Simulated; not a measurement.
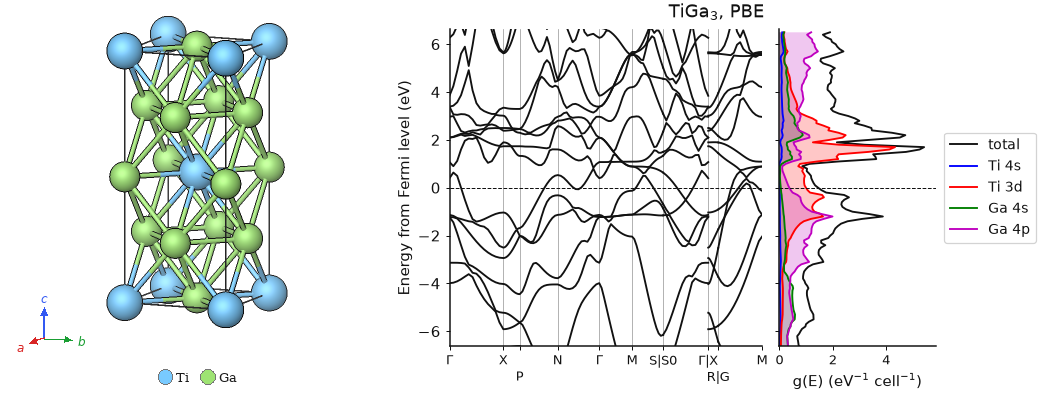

Band structure and density of states, beside the structure. Energies are counted from the Fermi level. The partial curves are projected on Löwdin-orthogonalised atomic shells.

Calculation on TiGa3, space group I4/mmm, 4 atoms in the cell; a = 5.16 Å, b = 5.16 Å, c = 5.16 Å, α = 136.81°, β = 136.81°, γ = 62.72°.

Computed with an electronic-structure code: DFT PBE, scalar-relativistic, plane waves, PAW, no spin polarisation, 18×18×18 k mesh.

> Metal, semiconductor or insulator?

A metal: 3 bands cross the Fermi level along this path.

The PBE single point behind this (4 atoms in its input) took 84 s of wall time on one thread of Intel Xeon 6975P-C (Granite Rapids), with a peak memory of 1.4 GiB. The host was shared, so the time is rough. The program was a development build.
